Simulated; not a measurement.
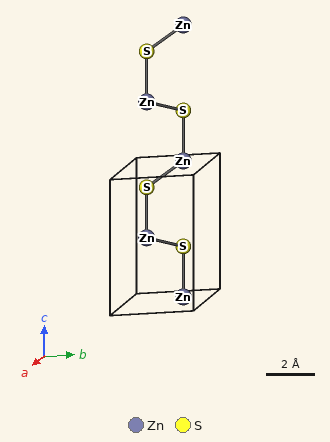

The structure (ball-and-stick view of the cell of the calculation, repeated 1 × 1 × 2, seen slightly off an axis). Near neighbours in the crystal (not all of them lie inside the picture): Zn has 4 S at 2.19 to 2.20 Å; S has 4 Zn at 2.19 to 2.20 Å.

**Phonon calculation, with input and output: ZnS**

ZnS (P6₃mc, 4 atoms in the cell), computed with DFT, LDA, PAW with the program's default frozen-core files, scalar-relativistic; harmonic phonons by finite displacements, no spin polarisation.

The structure derives from an entry of the Crystallography Open Database. It belongs to a series of runs on one base structure; here: zone-centre phonons by PAW under 15 GPa.

Output
```
Engine: dft, x86_64-unknown-linux-gnu
Pseudopotentials: kind: paw
Pseudopotential: Zn, paw, valence charge 12, recommended cutoff 420 eV (normal), Zn.paw
Pseudopotential: S, paw, valence charge 6, recommended cutoff 420 eV (normal), S.paw
Functional definition: SPW92
  exchange = slater_x
  correlation = pw_c
Crystal: 4 atoms, lattice volume = 65.250 Å³
Basis set: ecut = 420 eV, 1285 PW (Γ)
Bands: 22, of which v1, the nominal top of the filled ones, is band 18 counted from 1 (17 counted from 0)
Symmetry: 12 space group operations
k-points: 21 of 144 (time reversal used)
Non-local potential: Zn, projectors of the file, l = 0: 2, l = 1: 2, l = 2: 3, l = 3: 1
Non-local potential: S, projectors of the file, l = 0: 2, l = 1: 2, l = 2: 2
PAW form: soft (Blöchl's): semilocal exchange-correlation on the pseudo side does not see the compensation charge
PAW frozen core: Zn, regenerated for the run's functional, and the local potential with it (the file was generated under x = pbe(κ = 0.804, μ = 0.2195149727645171), c = pbe(β = 0.06672455060314922))
PAW frozen core: S, regenerated for the run's functional, and the local potential with it (the file was generated under x = pbe(κ = 0.804, μ = 0.2195149727645171), c = pbe(β = 0.06672455060314922))
PAW one-centre angular grid: Zn, 590 points (default); XC on 64 Gauss nodes
PAW one-centre angular grid: S, 110 points (default); XC on 64 Gauss nodes
Initial density: superposition of atomic densities (neutral atoms: chi_scale 0, normalization atom), corrected by the library's trained network
Initial wavefunctions: pseudopotential atomic-orbital guess
Functional: x = slater, c = lda
SCF iter   1: F=—  HF=-8234.491144 eV  |F-HF|=—  |Δ(HF+E_count)|=         —  Δρ=7.08e-3  dr2=2.10e-2  ethr=1.77e-3  ⟨swp⟩=4.9  Hψ=2096  notcnv=0  defer=37
preconditioner: auto → Resta (q_TF=auto, 2.471 Å⁻¹)  ε∞=6.8  [insulator: Δε(μ)=2.732 eV  Ē_g=11.473 eV  n_scr=22 (ndim 8)  ℏωp=27.6 eV  f_vac=0.013  ε∞_Penn≈6.8]
SCF iter   2: F=—  HF=-8234.485442 eV  |F-HF|=—  |Δ(HF+E_count)|=   5.70e-3  Δρ=3.09e-3  dr2=6.05e-3  ethr=5.85e-5  ⟨swp⟩=2.0  Hψ=999  notcnv=0  defer=40
SCF iter   3: F=—  HF=-8234.483988 eV  |F-HF|=—  |Δ(HF+E_count)|=   1.45e-3  Δρ=2.28e-3  dr2=1.63e-3  ethr=1.68e-5  ⟨swp⟩=2.2  Hψ=848  notcnv=0  defer=40
SCF iter   4: F=—  HF=-8234.483255 eV  |F-HF|=—  |Δ(HF+E_count)|=   7.33e-4  Δρ=3.51e-4  dr2=5.26e-5  ethr=4.53e-6  ⟨swp⟩=2.0  Hψ=842  notcnv=0  defer=40
SCF iter   5: F=—  HF=-8234.483252 eV  |F-HF|=—  |Δ(HF+E_count)|=   3.22e-6  Δρ=9.30e-5  dr2=7.11e-6  ethr=1.46e-7  ⟨swp⟩=2.0  Hψ=836  notcnv=0  defer=1
SCF iter   6: F=—  HF=-8234.483257 eV  |F-HF|=—  |Δ(HF+E_count)|=   5.39e-6  Δρ=2.92e-5  dr2=4.38e-7  ethr=1.98e-8  ⟨swp⟩=2.0  Hψ=824  notcnv=0
SCF iter   7: F=—  HF=-8234.483254 eV  |F-HF|=—  |Δ(HF+E_count)|=   2.98e-6  Δρ=4.84e-6  dr2=1.92e-8  ethr=1.22e-9  ⟨swp⟩=2.1  Hψ=805  notcnv=0
SCF iter   8: F=—  HF=-8234.483254 eV  |F-HF|=—  |Δ(HF+E_count)|=   4.78e-9  Δρ=7.34e-7  dr2=3.94e-10  ethr=5.34e-11  ⟨swp⟩=2.4  Hψ=854  notcnv=0
SCF iter   9: F=-8234.483254 eV  HF=-8234.483254 eV  |F-HF|=9.09e-12  |Δ(HF+E_count)|=  7.09e-11  Δρ=2.28e-7  dr2=2.42e-11  ethr=1.00e-12  ⟨swp⟩=5.7  Hψ=2088  notcnv=0
SCF 1 converged in 9 iterations: F = -8234.483254 eV  dr2 = 2.42e-11
  greatest PAW one-centre occupation: 0.982 electrons in one spin orbital (limit 2), on the Zn atom at site 0 (counted from 0), in its partial waves of l = 2
Symmetry: 2 space group operations
k-points: 47 of 144 (time reversal used)
Initial density: handed on by an earlier stage of this run
Initial wavefunctions: those handed on with the density
iter 1 solved again at ethr=2.40e-8 eV; its pass at ethr=3.10e-3 eV (dr2=8.64e-6 eV) is discarded
SCF iter   1: F=—  HF=-8234.483223 eV  |F-HF|=—  |Δ(HF+E_count)|=         —  Δρ=1.13e-4  dr2=5.35e-6  ethr=2.40e-8  ⟨swp⟩=3.0  Hψ=5366  notcnv=0  defer=62
preconditioner: auto → Resta (q_TF=auto, 2.471 Å⁻¹)  ε∞=6.8  [insulator: Δε(μ)=2.780 eV  Ē_g=11.496 eV  n_scr=22 (ndim 8)  ℏωp=27.6 eV  f_vac=0.012  ε∞_Penn≈6.8]
SCF iter   2: F=—  HF=-8234.483221 eV  |F-HF|=—  |Δ(HF+E_count)|=   2.00e-6  Δρ=5.69e-5  dr2=1.25e-6  ethr=1.49e-8  ⟨swp⟩=2.1  Hψ=1764  notcnv=0  defer=51
SCF iter   3: F=—  HF=-8234.483221 eV  |F-HF|=—  |Δ(HF+E_count)|=   1.22e-7  Δρ=1.42e-5  dr2=1.31e-7  ethr=3.47e-9  ⟨swp⟩=2.0  Hψ=1785  notcnv=0  defer=4
SCF iter   4: F=—  HF=-8234.483221 eV  |F-HF|=—  |Δ(HF+E_count)|=   4.36e-8  Δρ=6.39e-6  dr2=4.08e-8  ethr=3.65e-10  ⟨swp⟩=2.0  Hψ=1786  notcnv=0  defer=4
SCF iter   5: F=—  HF=-8234.483221 eV  |F-HF|=—  |Δ(HF+E_count)|=   1.29e-8  Δρ=1.83e-6  dr2=6.76e-9  ethr=1.13e-10  ⟨swp⟩=2.7  Hψ=1883  notcnv=0  defer=4
SCF iter   6: F=—  HF=-8234.483221 eV  |F-HF|=—  |Δ(HF+E_count)|=   2.38e-9  Δρ=4.32e-7  dr2=2.96e-10  ethr=1.88e-11  ⟨swp⟩=3.0  Hψ=1861  notcnv=0  defer=4
SCF iter   7: F=—  HF=-8234.483221 eV  |F-HF|=—  |Δ(HF+E_count)|=  6.91e-11  Δρ=3.76e-7  dr2=5.29e-11  ethr=1.00e-12  ⟨swp⟩=2.0  Hψ=1790  notcnv=0  defer=4
SCF iter   8: F=-8234.483221 eV  HF=-8234.483221 eV  |F-HF|=0.00e0  |Δ(HF+E_count)|=  3.27e-11  Δρ=6.73e-8  dr2=2.31e-12  ethr=1.00e-12  ⟨swp⟩=4.8  Hψ=5720  notcnv=0
SCF 2 converged in 8 iterations: F = -8234.483221 eV  dr2 = 2.31e-12
iter 1 solved again at ethr=1.50e-12 eV; its pass at ethr=3.10e-3 eV (dr2=5.41e-10 eV) is discarded
SCF iter   1: F=—  HF=-8234.483218 eV  |F-HF|=—  |Δ(HF+E_count)|=         —  Δρ=1.91e-6  dr2=7.63e-10  ethr=1.50e-12  ⟨swp⟩=3.0  Hψ=5543  notcnv=0  defer=60
preconditioner: auto → Resta (q_TF=auto, 2.471 Å⁻¹)  ε∞=6.8  [insulator: Δε(μ)=2.781 eV  Ē_g=11.496 eV  n_scr=22 (ndim 8)  ℏωp=27.6 eV  f_vac=0.012  ε∞_Penn≈6.8]
SCF iter   2: F=—  HF=-8234.483218 eV  |F-HF|=—  |Δ(HF+E_count)|=  1.40e-10  Δρ=8.59e-7  dr2=8.49e-11  ethr=1.50e-12  ⟨swp⟩=2.0  Hψ=1778  notcnv=0  defer=60
SCF iter   3: F=—  HF=-8234.483218 eV  |F-HF|=—  |Δ(HF+E_count)|=  2.18e-11  Δρ=4.77e-7  dr2=4.84e-11  ethr=1.00e-12  ⟨swp⟩=2.1  Hψ=1454  notcnv=0  defer=60
SCF iter   4: F=-8234.483218 eV  HF=-8234.483218 eV  |F-HF|=3.64e-12  |Δ(HF+E_count)|=  3.64e-12  Δρ=9.12e-8  dr2=3.79e-12  ethr=1.00e-12  ⟨swp⟩=4.8  Hψ=4924  notcnv=0
SCF 3 converged in 4 iterations: F = -8234.483218 eV  dr2 = 3.79e-12
  greatest PAW one-centre occupation: 0.982 electrons in one spin orbital (limit 2), on the Zn atom at site 1 (counted from 0), in its partial waves of l = 2
iter 1 solved again at ethr=1.23e-8 eV; its pass at ethr=3.10e-3 eV (dr2=4.43e-6 eV) is discarded
SCF iter   1: F=—  HF=-8234.483214 eV  |F-HF|=—  |Δ(HF+E_count)|=         —  Δρ=1.21e-4  dr2=5.97e-6  ethr=1.23e-8  ⟨swp⟩=3.0  Hψ=5075  notcnv=0  defer=94
SCF iter   2: F=—  HF=-8234.483213 eV  |F-HF|=—  |Δ(HF+E_count)|=   9.32e-7  Δρ=6.47e-5  dr2=1.74e-6  ethr=1.23e-8  ⟨swp⟩=2.0  Hψ=1788  notcnv=0  defer=38
SCF iter   3: F=—  HF=-8234.483214 eV  |F-HF|=—  |Δ(HF+E_count)|=   4.80e-7  Δρ=3.19e-5  dr2=3.99e-7  ethr=4.84e-9  ⟨swp⟩=2.0  Hψ=1778  notcnv=0  defer=2
SCF iter   4: F=—  HF=-8234.483214 eV  |F-HF|=—  |Δ(HF+E_count)|=   2.40e-7  Δρ=6.02e-6  dr2=1.87e-8  ethr=1.11e-9  ⟨swp⟩=2.0  Hψ=1786  notcnv=0  defer=2
SCF iter   5: F=—  HF=-8234.483214 eV  |F-HF|=—  |Δ(HF+E_count)|=   1.50e-9  Δρ=9.39e-7  dr2=8.34e-10  ethr=5.19e-11  ⟨swp⟩=2.0  Hψ=1881  notcnv=0  defer=2
SCF iter   6: F=—  HF=-8234.483214 eV  |F-HF|=—  |Δ(HF+E_count)|=  2.55e-11  Δρ=3.94e-7  dr2=9.88e-11  ethr=2.32e-12  ⟨swp⟩=2.7  Hψ=1967  notcnv=0  defer=2
SCF iter   7: F=—  HF=-8234.483214 eV  |F-HF|=—  |Δ(HF+E_count)|=  3.27e-11  Δρ=4.10e-7  dr2=6.25e-11  ethr=1.00e-12  ⟨swp⟩=2.0  Hψ=1559  notcnv=0  defer=2
SCF iter   8: F=-8234.483214 eV  HF=-8234.483214 eV  |F-HF|=0.00e0  |Δ(HF+E_count)|=  3.82e-11  Δρ=7.20e-8  dr2=3.39e-12  ethr=1.00e-12  ⟨swp⟩=5.0  Hψ=5716  notcnv=0
SCF 4 converged in 8 iterations: F = -8234.483214 eV  dr2 = 3.39e-12
iter 1 solved again at ethr=1.36e-12 eV; its pass at ethr=3.10e-3 eV (dr2=4.90e-10 eV) is discarded
SCF iter   1: F=—  HF=-8234.483217 eV  |F-HF|=—  |Δ(HF+E_count)|=         —  Δρ=1.19e-6  dr2=4.20e-10  ethr=1.36e-12  ⟨swp⟩=3.1  Hψ=5132  notcnv=0  defer=61
SCF iter   2: F=—  HF=-8234.483217 eV  |F-HF|=—  |Δ(HF+E_count)|=  5.64e-11  Δρ=6.48e-7  dr2=1.32e-10  ethr=1.17e-12  ⟨swp⟩=1.0  Hψ=1035  notcnv=0  defer=61
SCF iter   3: F=—  HF=-8234.483217 eV  |F-HF|=—  |Δ(HF+E_count)|=  1.46e-11  Δρ=1.79e-7  dr2=1.45e-11  ethr=1.00e-12  ⟨swp⟩=1.2  Hψ=1173  notcnv=0  defer=61
SCF iter   4: F=-8234.483217 eV  HF=-8234.483217 eV  |F-HF|=1.82e-12  |Δ(HF+E_count)|=  3.64e-12  Δρ=6.69e-8  dr2=3.42e-12  ethr=1.00e-12  ⟨swp⟩=5.7  Hψ=4690  notcnv=0
SCF 5 converged in 4 iterations: F = -8234.483217 eV  dr2 = 3.42e-12
SCF converged after 9 iterations
Free energy (F): -8234.483254 eV
Harris-Foulkes:  -8234.483254 eV  (|F-HF|=9.09e-12)
Internal energy: -8234.483254 eV  (E = F + TS)
E sigma→0 (E₀):  -8234.483254 eV
Fermi energy:    8.305955 eV
--- Per-component energies (eV) ---
  E_band       = 66.871835
  E_kinetic    = 489.018681
  E_local      = -3843.720743  (includes V_loc(G=0)·N_el)
  E_nonlocal   = 1290.067683
  E_hartree    = 1611.007115
  E_xc         = -470.032641
  E_vxc        = -290.681840  (∫ρ·V_xc dr)
  E_paw        = -4646.270795  (= ΣΔE_a)
  E_vpaw       = -799.825211  (= ΣTr[D̂ρ^β])
  E_aug_tail   = -0.000725  (compensation charges beyond the density's cutoff)
  E_ewald      = -2667.972506
  E_core_change = 3.420678  (= ΣΔE_core)
  E_smearing   = -0.000000  (= −TS)
  E_closure    = -0.000000  (closes the sum)
  Σ components = -8234.483254   (vs F -8234.483254, Δ=0.00e0)
--- Forces (eV/Å), atoms counted from 1 ---
  atom   1  Zn    -0.00000000    -0.00000000     0.00108325
  atom   2  Zn     0.00000000     0.00000000     0.00108325
  atom   3  S     -0.00000000    -0.00000000    -0.00112410
  atom   4  S      0.00000000     0.00000000    -0.00112410
  max |Σ_I F_I| component: 8.17e-5 eV/Å
--- Band table (eV; the first three rows and the last of 21) ---
  k-point 0: bands = ["-6.3979", "-5.0646", "0.8061", "0.8563", "0.8563", "0.9720", "0.9720", "1.3480", "1.4827", "1.4827", "1.6044", "1.6044", "1.8732", "7.1012", "7.1012", "8.1254", "8.3060", "8.3060", "11.0869", "11.5729", "14.2586", "14.2586"]
  k-point 1: bands = ["-6.2370", "-5.3046", "0.7795", "0.8673", "0.8673", "0.9250", "0.9487", "0.9487", "1.5055", "1.5055", "1.5918", "1.5918", "2.9574", "6.8485", "7.2607", "7.2607", "8.1095", "8.1095", "11.7314", "12.0195", "14.2100", "14.3633"]
  k-point 2: bands = ["-5.8087", "-5.8087", "0.7610", "0.7610", "0.9019", "0.9019", "0.9019", "0.9019", "1.5537", "1.5537", "1.5537", "1.5537", "4.8006", "4.8006", "7.6668", "7.6668", "7.6668", "7.6668", "12.1458", "12.1458", "14.7744", "14.7744"]
  k-point 20: bands = ["-4.6757", "-4.6757", "0.9240", "0.9240", "1.0184", "1.0184", "1.3477", "1.3477", "1.4777", "1.4777", "2.0643", "2.0643", "2.5063", "2.5063", "4.2160", "4.2160", "6.3983", "6.3983", "12.6929", "12.6929", "14.1973", "14.1973"]
--- Phonons: 4 displaced members + reference (amplitude 0.0025 Å, Σ member SCF iterations 24) ---
  symmetry images taken by strict's conditions (phonons.symmetry_images: auto; settled by no image being taken that strict refuses); asymmetry of the core-correction force 4.0e-7 eV/Å at the most on a site, 1.6e-6 eV/Å summed over every site of the supercell
  ASR residual: 2.450e-4 → 0.000e0 eV/Å²; symmetrization residual: 1.817e-4 eV/Å²
  largest component of a force at the reference: 1.1e-3 eV/Å
  ASR residual per site (eV/Å²): 8.97e-5 8.97e-5 2.45e-4 2.45e-4
  Γ frequencies (cm⁻¹): 0.00 0.00 0.00 47.09 47.09 225.97 361.07 361.07 365.71 372.30 372.30 421.68
  density of states and harmonic sums: on the 20×20×11 q-mesh, interpolated from the force constants of a 1×1×1 supercell (no non-analytic term)
  largest difference from the sums on the solved wave vectors: F 2.66e-1 eV, S 5.25e-4 and C_V 2.58e-4 eV/K
  zero-point energy: 0.189246 eV/cell   skipped modes (ω ≤ 0): 3   left out of the sums: 5.68e-5 of the cell's modes: C_V's classical limit lies that fraction below 3 k_B per atom; for a crystal, a wire or a layer, F and S can be off by more, and a phonons.interpolated_qmesh denser along its periods is the remedy for the sampling
```

This output came from the following input.

Input
```yaml
crystal:
  lattice:
    - [3.57038179203, 0.0, 0.0]
    - [-1.78519089602, 3.09204133311, 0.0]
    - [0.0, 0.0, 5.91045604771]
  atoms:
    - { symbol: Zn, position: [0.333333333333, 0.666666666667, 0.006836810147] }
    - { symbol: Zn, position: [0.666666666667, 0.333333333333, 0.506836810147] }
    - { symbol: S, position: [0.333333333333, 0.666666666667, 0.378163189853] }
    - { symbol: S, position: [0.666666666667, 0.333333333333, 0.878163189853] }
kpoints:
  mp_grid: { grid: [6, 6, 4] }
scf:
  occupations: { method: fixed }
hamiltonian:
  xc: lda
  pseudopotentials: { kind: paw }
phonons:
  supercell: [1, 1, 1]
```

Launch command:
```bash
dft run input.yaml --threads 1 --pin off --max-ram 3072MiB --backend cpu --events-out ev --progress --plain --runs-dir out
```

Results in brief

- outcome: converged
- space group (tolerance 0.01 Å): P6₃mc (186)
- electrons treated: 36
- free energy: −8234.4833 eV
- Fermi energy: 8.306 eV
- gap on the k-point mesh: 2.78 eV
- largest force (length of the vector): 0.001 eV/Å
- hardware: 1 thread of Intel Xeon @ 2.90GHz (Ice Lake), 64 GiB of memory available, shared host
- wall time: 24 s
- peak memory: 0.4 GiB
